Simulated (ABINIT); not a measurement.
# CsPbI₂Br: electron bands

CsPbI₂Br in the tetragonal space group P4/mmm, with a = 6.375 Å and c = 5.962 Å. The plot shows bands computed with PBE in ABINIT (a plane-wave cutoff of 925 eV). Dots are the computed points. Zero is the top of the valence band.

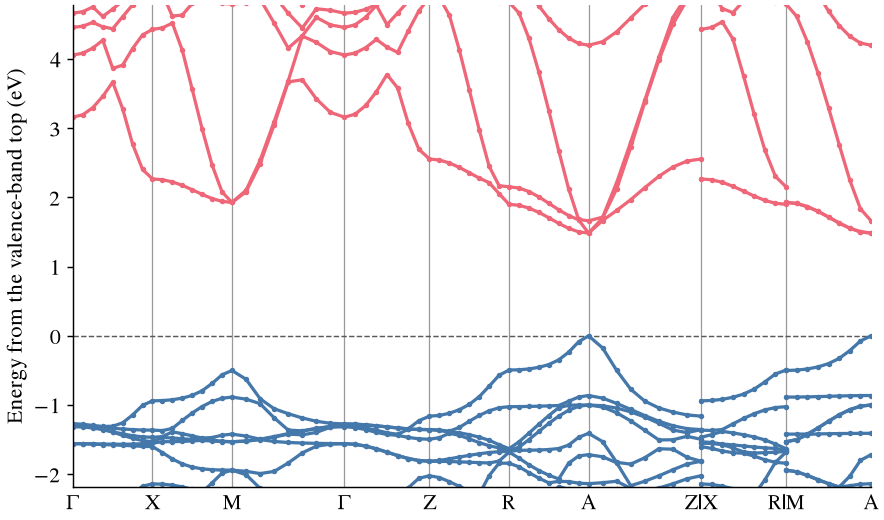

Both band edges lie at A on this path. The gap is 1.48 eV and direct on this path, to within 0.01 eV. Gaps from PBE tend to fall short of measured ones, often by a third or more. The run leaves out spin–orbit coupling, which for Pb and I splits and shifts bands noticeably. The run says nothing on whether this crystal structure is the stable one.

| point | highest filled (eV) | lowest empty (eV) | difference (eV) |
| --- | --- | --- | --- |
| Γ | −1.27 | 3.16 | 4.44 |
| X | −0.94 | 2.27 | 3.21 |
| M | −0.50 | 1.93 | 2.43 |
| Z | −1.16 | 2.56 | 3.72 |
| R | −0.50 | 1.90 | 2.40 |
| A | 0.00 | 1.48 | 1.48 |

Wall times in the study that this comes from, which may hold more runs than are used here (ABINIT, PBE, CsPbI2Br, 5 atoms, cutoff 34 Ha), all on 8 MPI ranks of AMD EPYC 9R45 (Zen 5), shared host:

| run | k-mesh | wall time |
| --- | --- | --- |
| SCF | 4×4×4 | 2.8 min |
| bands | – | 4.4 min |

Each time is that of one step. Some steps read the files of earlier runs, which need not all be listed here.
